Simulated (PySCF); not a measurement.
# Pt: 7 runs along one coordinate

System: Pt (1 atom in the cell).
Method: Kohn-Sham DFT of a periodic cell in Gaussian orbitals, PBEsol, DZVP-MOLOPT-SR/GTH-PBE, no spin polarisation (PySCF 2.14.0).

The 7 runs differ only in the geometry, by an even scaling of the cell at fixed fractional positions. The structure derives from an entry of the Crystallography Open Database.

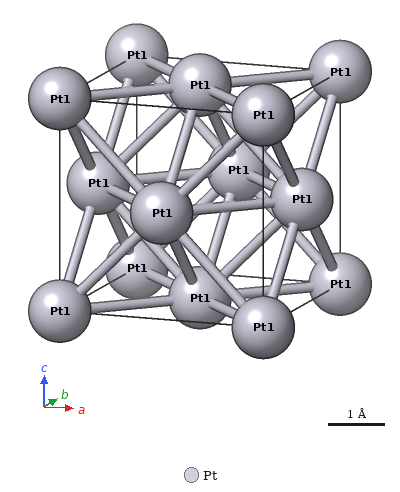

Figure 1. The structure of run 4 (ball-and-stick view of the cell 4 times as large as that of the calculation, set on its symmetry axes, seen slightly off an axis; atoms are numbered from 1 in the order of the input). An atom can appear more than once, as a periodic image.

## The input of run 4
```python
import json
import numpy as np
from pyscf.pbc import gto, scf, dft, df

cell = gto.Cell()
cell.basis = 'DZVP-MOLOPT-SR-GTH-q18'
cell.pseudo = 'GTH-PBE-q18'
cell.fromfile('Pt.cif')
cell.ke_cutoff = 108  # hartree
cell.exp_to_discard = 0.02
cell.precision = 1e-08
cell.space_group_symmetry = True
cell.symmorphic = False
cell.max_memory = 5880  # MB
cell.verbose = 4
cell.build()

res = {}
kpts = cell.make_kpts([5, 5, 5], space_group_symmetry=True, time_reversal_symmetry=True)
cell.space_group_symmetry = False  # the mesh holds the operations; no search on the supercells of the integral code
mf = dft.KRKS(cell, kpts, xc='pbesol')
mf = mf.multigrid_numint()
mf = mf.smearing(sigma=0.00183747, method='fermi')  # hartree
mf.conv_tol = 1e-07
mf.max_cycle = 60

mf.kernel()
res.update(converged=bool(mf.converged), e_tot=mf.e_tot, nelec=cell.nelectron, nao=cell.nao, mesh=list(map(int, cell.mesh)), a=cell.lattice_vectors().tolist(), coords=cell.atom_coords().tolist(),
           mo_energy=[np.real(x).tolist() for x in mf.mo_energy], mo_occ=[np.real(x).tolist() for x in mf.mo_occ])
res.update(e_free=mf.e_free, e_zero=mf.e_zero)
res.update(kpts=kpts.kpts_scaled_ibz.tolist(), weights=kpts.weights_ibz.tolist())
res['parts'] = {k: float(np.real(v)) for k, v in mf.scf_summary.items() if np.isscalar(v)}
json.dump(res, open('results.json', 'w'))
if not mf.converged:
    raise SystemExit('SCF not converged')

print('levels (eV)')
for i, kp in enumerate(res['kpts'][:40]):
    print('k %7.4f %7.4f %7.4f  ' % tuple(kp), ' '.join('%.3f' % (x * 27.211386) for x in res['mo_energy'][i][:14]))

mf = mf.to_khf()  # unfold to the whole mesh
kpts = mf.kpts
# Mulliken populations
dm, s = np.asarray(mf.make_rdm1()), np.asarray(mf.get_ovlp())
sites = cell.aoslice_by_atom()[:, 2:]
tot = np.einsum('kij,kji->i', dm, s).real / len(kpts)
res['mulliken'] = [cell.atom_charge(i) - tot[a0:a1].sum() for i, (a0, a1) in enumerate(sites)]
print('Mulliken charges', np.round(res['mulliken'], 5))
res['done'] = True
json.dump(res, open('results.json', 'w'))
```

## File Pt.cif of run 4
```
data_Pt
_cell_length_a 2.77313137
_cell_length_b 2.77313137
_cell_length_c 2.77313137
_cell_angle_alpha 60.00000000
_cell_angle_beta 60.00000000
_cell_angle_gamma 60.00000000
_space_group_name_H-M_alt 'P1'
_space_group_name_Hall 'P 1'
_space_group_IT_number 1
loop_
_space_group_symop_operation_xyz
'x,y,z'
loop_
_atom_site_label
_atom_site_type_symbol
_atom_site_symmetry_multiplicity
_atom_site_Wyckoff_symbol
_atom_site_fract_x
_atom_site_fract_y
_atom_site_fract_z
_atom_site_occupancy
Pt1 Pt 1 a 0.0000000000 0.0000000000 0.0000000000 1
```

Command:
```bash
OMP_NUM_THREADS=4 python -u run.py > log
```

Lattice vectors (Å) and fractional positions of run 4:
```
   0.000000    1.960900    1.960900
   1.960900    0.000000    1.960900
   1.960900    1.960900    0.000000
Pt  0.000000  0.000000  0.000000
```

Run 2 has the same physical settings and fractional positions; its lattice vectors (Å) are:
```
   0.000000    1.934398    1.934398
   1.934398    0.000000    1.934398
   1.934398    1.934398    0.000000
```

## Results, with one run withheld

```tsv
run	volume per atom (Å³)	free energy per atom, from the lowest run given (meV)
1	14.175	98.24
2	14.477	?
3	14.778	22.10
4	15.080	5.10
5	15.381	0.00
6	15.683	5.42
7	15.985	20.13
```

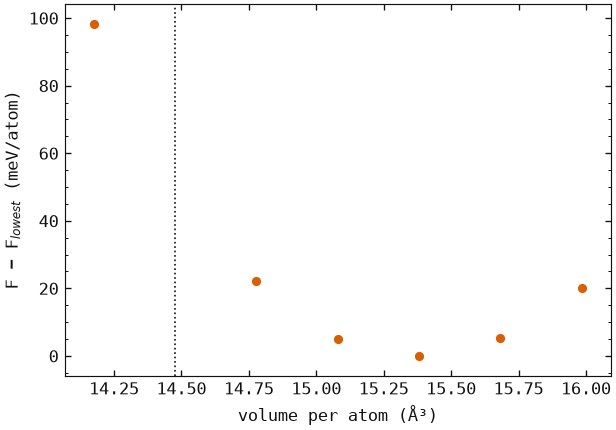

Figure 2. Free energy per atom of the runs given; the dotted line marks run 2.

Fit the runs given and predict run 2.

A cubic polynomial in V^(−2/3) (the Birch–Murnaghan form), fitted to the 6 runs given, misses them by at most 0.01 meV per atom. With x = V^(−2/3) − 0.16325 Å⁻², it reads F = 2.6265 + 3537.8 x + 1.1984e+06 x² + 4.8422e+06 x³ (meV per atom). At run 2 it gives 52.49 meV per atom, and the run itself gives 52.56. The fit has its minimum at 15.371 Å³ per atom, where V d²F/dV² gives 285 GPa: the bulk modulus at this level, since symmetry fixes the shape and the positions.

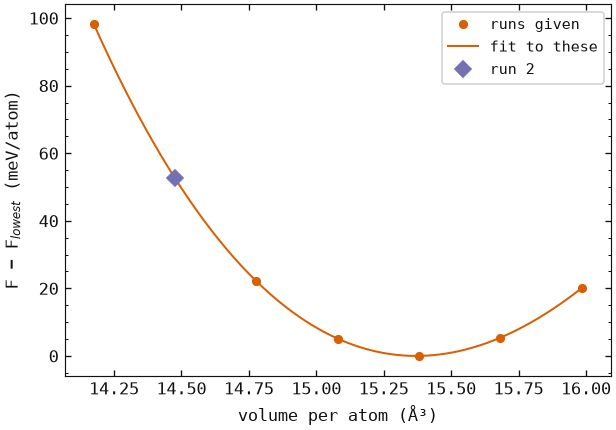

Figure 3. The fit and the withheld run.

## Output, shortened to warnings, some set-up lines, iterations and results (run 2)
```
k-points in IBZ                         weights
[...]
cycle= 1 E= -120.007510975665  delta_E= -2.47  |g|= 1.01  |ddm|= 13.7
cycle= 2 E= -119.9898844888  delta_E= 0.0176  |g|= 1.07  |ddm|= 9.71
cycle= 3 E= -120.061459624827  delta_E= -0.0716  |g|= 0.058  |ddm|= 6.06
cycle= 4 E= -120.061704766656  delta_E= -0.000245  |g|= 0.00293  |ddm|= 0.276
cycle= 5 E= -120.061706135109  delta_E= -1.37e-06  |g|= 6.85e-05  |ddm|= 0.0139
cycle= 6 E= -120.061706057876  delta_E= 7.72e-08  |g|= 3.36e-06  |ddm|= 0.000685
    sigma = 0.00183747  Optimized mu = 0.914247949766  entropy = 0.56170402826
nelec by numeric integration = 18.00000000000002
    Total E(T) = -120.061706067789  Free energy = -120.062738182089  E0 = -120.062222124939
Extra cycle  E= -120.061706067789  delta_E= -9.91e-09  |g|= 3.07e-06  |ddm|= 6.96e-05
converged SCF energy = -120.061706067789
levels (eV)
k  0.0000  0.0000  0.0000   -73.323 -27.980 -27.980 -27.980 14.056 20.835 20.835 20.835 23.197 23.197 43.639 47.742 47.742 47.742
k  0.6000  0.6000  0.0000   -73.281 -28.443 -28.163 -28.163 17.471 18.006 24.290 24.782 24.782 24.790 37.541 38.331 38.331 48.801
k  0.6000  0.6000  0.6000   -73.293 -28.467 -28.051 -28.051 17.026 20.876 20.876 22.565 24.620 24.620 33.282 46.652 46.652 47.976
k  0.8000  0.4000  0.4000   -73.276 -28.432 -28.262 -28.155 17.895 18.573 22.417 23.926 25.030 30.505 31.808 35.710 39.237 48.103
k  0.8000  0.6000  0.4000   -73.279 -28.389 -28.267 -28.148 18.873 19.307 20.233 23.192 24.766 29.123 34.603 35.741 39.262 51.551
k  0.8000  0.8000  0.0000   -73.307 -28.162 -28.050 -28.050 16.079 19.584 21.891 21.997 21.997 23.760 44.445 44.792 44.792 46.110
k  0.8000  0.8000  0.2000   -73.291 -28.379 -28.121 -28.099 17.849 19.474 20.734 22.215 24.885 25.130 36.223 42.499 42.527 47.380
k  0.8000  0.8000  0.4000   -73.284 -28.449 -28.192 -28.086 18.194 19.933 21.317 21.795 24.507 28.449 31.561 39.945 44.332 46.218
k  0.8000  0.8000  0.6000   -73.297 -28.310 -28.134 -28.029 17.552 19.782 20.847 22.120 22.347 25.373 38.648 40.785 46.981 49.917
k  0.8000  0.8000  0.8000   -73.311 -28.169 -28.007 -28.007 15.557 20.356 21.245 21.245 23.134 23.134 41.483 46.634 49.152 49.152
Mulliken charges [-0.]
```

Notes: Points of doubt noted for this run: coarse mesh. Spin–orbit coupling is left out, which matters for Pt. The k-point mesh is coarse for a cell of this size, so the results may not be converged.

Time and hardware: 7 timed runs behind this took 17 to 22 s of wall time each (median 18 s), on 4 threads of Intel Xeon 6975P-C (Granite Rapids). The hosts were shared with other jobs, which can slow a run.
